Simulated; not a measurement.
# Pt_B in BP (F-43m): charge-transition levels and formation energies, part 2 of 2

Wanted: the transition levels of a substitutional impurity in BP (F-43m), from a cell of 54 host atoms with 1 B taken out and 1 Pt put in.

Place-levels on r2SCAN runs: charge-transition levels and formation energies with image-charge correction and potential alignment at the atomic sites; PAW set soft_1.

So far. Step 3 (Placing the levels, r2SCAN): Under r2SCAN the gap is 1.41 eV, (+1/0) 0.74, (0/−1) 1.39 eV.

### Step 3. Placing the levels, r2SCAN (continued)

Charge transition levels, in eV, zero at the valence-band top of the host:

```
      conduction bottom  valence top
Pt_B               1.41         0.00
```

```
       level  energy (eV)
Pt_B  (+1/0)         0.74
Pt_B  (0/−1)         1.39
```

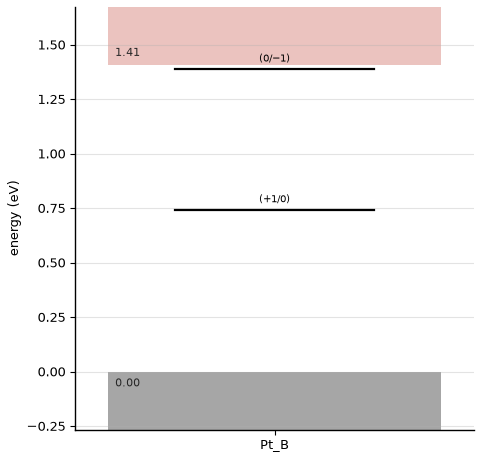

Charge transition levels. Shaded: valence and conduction bands.

### Step 4. Levels against the band edges, PBEsol

PBEsol on the same structure is run to see how far the result rests on the functional, though not on the errors that semilocal functionals share.

Input file qm1.pbesol/input.yaml:

```yaml
crystal:
  checkpoint: "../qm1.relax.run"
  host: checkpoint
total_charge: -1
basis:
  ecutwfc: 420
  xc_grid: 2
hamiltonian:
  xc: pbesol
  pseudopotentials: { kind: paw, paw: { folder: soft_1 }, xc_functional: pbe }
kpoints:
  mp_grid: { grid: [2, 2, 2], shift: [0.5, 0.5, 0.5] }
scf:
  occupations: { method: fermi_dirac, width: 0.01 }
  max_iter: 80
output:
  forces: true
  eigenvalues: true
  charged_corrections:
    epsilon: 9.31
    static_epsilon: 9.42
    defect_position: [0.666667, 0.333333, 0.666667]
checkpoint:
  write: "../qm1.pbesol.run"
  compress: false
  write_wavefunctions: false
  write_every: 100000
```

It took 28 s on 4 threads of Arm Neoverse V2, shared host; peak memory 2.2 GiB.

Input file levels.pbesol.yaml:

```yaml
host:
  run: host.pbesol.run
states: [qm1.pbesol.run, q0_M1.pbesol.run, qp1.pbesol.run, qm1_M2.pbesol.run, qp1_M2.pbesol.run]
geometry_from:
  qm1.pbesol.run: qm1.relax.run
  q0_M1.pbesol.run: q0_M1.relax.run
  qp1.pbesol.run: qp1.relax.run
  qm1_M2.pbesol.run: qm1_M2.relax.run
  qp1_M2.pbesol.run: qp1_M2.relax.run
  host.pbesol.run: host.relax.run
chemical_potentials:
  B:
    energy: -152.669504
    dataset: <sha256 of the dataset>
  Pt:
    energy: -12385.388037
    dataset: "<sha256 of the dataset>"
```

Started as:

```
$ dft place-levels levels.pbesol.yaml -- --threads 4 --pin off --max-ram 7536MiB
```

Numbers of over 12 decimals in the logs are rounded to 6 here.

Output:

```text
(+1/0) 0.604 eV above the valence edge, 0.523 eV under the conduction edge
(0/-1) 1.127 eV above the valence edge (+1.185 eV without the band-filling correction), 0.000 eV under the conduction edge
formation energy of charge +1: +2.447 eV with the Fermi level at the valence edge
formation energy of charge 0: +3.052 eV with the Fermi level at the valence edge
formation energy of charge -1: +4.179 eV with the Fermi level at the valence edge
  edges by pbesol, gap 1.127 eV; the host is sampled to repeats of 19.25 Å
[... the lines on each state left out ...]
```

Wall time 0.25 s (4 threads).

Under PBEsol the gap is 1.13 eV, (+1/0) 0.60, (0/−1) 1.13 (with band filling) eV; the stage before (r2SCAN) gave a gap of 1.41 eV and levels within 0.26 eV of these.

### Step 5. Another choice

The levels are placed again with one choice changed, to see how much they rest on it.

levels.try0.yaml is levels.point.yaml with these lines changed:

```diff
-epsilon: 9.31
-static_epsilon: 9.42
+epsilon: 1.0001
+static_epsilon: 1.0001
```

Started as:

```
$ dft place-levels levels.try0.yaml -- --threads 4 --pin off --max-ram 7536MiB
```

Output:

```text
(+1/0) 0.045 eV beneath the valence edge (-0.705 eV without the band-filling correction), in the valence band
[...]
formation energy of charge +1: +3.601 eV with the Fermi level at the valence edge
formation energy of charge 0: +3.556 eV with the Fermi level at the valence edge
formation energy of charge -1: +5.025 eV with the Fermi level at the valence edge
vertical -1 to 0: no energy, since no alignment is typed
vertical +1 to 0: no energy, since no alignment is typed
vertical -1 to 0: no energy, since no alignment is typed
vertical +1 to 0: no energy, since no alignment is typed
  edges by r2scan, gap 1.407 eV; the host is sampled to repeats of 19.25 Å
[... the lines on each state left out ...]
```

Elapsed: 0.46 s, on 4 threads of Arm Neoverse V2, shared host.

The change: no screening of the image charge.

Levels in eV above the valence top; the changed ones are not the defect's:

```
           gap (eV)  (+1/0)  (0/−1)
  changed      1.41   -0.05    1.47
as set up      1.41    0.74    1.39
```

The largest shift is 0.79 eV, band-filling terms included.

### Step 6. The ladder

Levels between neighbouring charges, in eV above each run's own valence top:

```
                                                 gap (eV)  (+1/0)  (0/−1)  CPU time a state at this stage (restarts are quicker than cold starts)
                     r2SCAN, 2×2×2 shifted mesh      1.41    0.74    1.39                                                                 2.5 min
PBEsol on r2SCAN structures, 2×2×2 shifted mesh      1.13    0.60    1.13                                                                 3.3 min
```

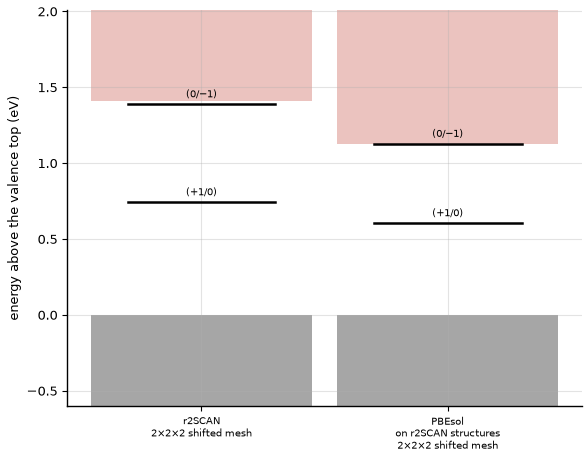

Levels between stable charges at each rung, each against its own band edges (shaded).

### Step 7. Outcome

| Quantity | Value |
| --- | --- |
| gap of the host | 1.41 eV (r2SCAN) |
| level (plus 1/0) | 0.74 eV above the valence top |
| level (0/minus 1) | 1.39 eV above the valence top |
| lowest of the charges placed, just above the valence top (0.02 eV) | +1 |
| lowest of the charges placed, just below the conduction bottom (0.02 eV) | 0 |
| lowest formation energy at mid-gap of the charges run, elemental references | 3.52 eV |

Of the charges placed (−1, 0 and +1), the lowest changes at 0.74 eV (+1/0) above the valence top, in a gap of 1.41 eV. (0/−1) lies 0.02 eV from a band edge, less than the doubt on such levels. Charges above +1 were not placed, so these runs say nothing of levels that involve them. States placed: +1 at 0 μB and 2 μB; 0 at 1 μB; −1 at 0 μB and 2 μB. Other spin states or structures, where not listed, weren't placed. Pt is taken at its element; compounds, which aren't counted here, bound the chemical potentials and would shift these formation energies. The program doubts the alignment of potentials for at least one state, a sign that the cell is small. Keep in mind: r2SCAN makes the gap too small and tends to spread out bound carriers; spin–orbit coupling, which can matter with heavy atoms, is left out.

[Logs are printed without paths, hosts, clocks, repeated set-up lines and the standing remarks that a program may print on its own settings, such as how far it seeks lower states.]

[Hosts, paths, dates, database ids (printed as entryN), source tags and the programs' standing remarks are cut or masked in the printed files.]

[Where a table of states has a column of steps, it counts the stored structures, which are thinned; the runs took as many ionic steps or more.]

[A defect's name tells the site on which it was built; relaxed atoms can leave that site.]

[For some hosts the program warned that the k-mesh of the response run may be too coarse for force constants and the static dielectric constant; such warnings are not shown here.]
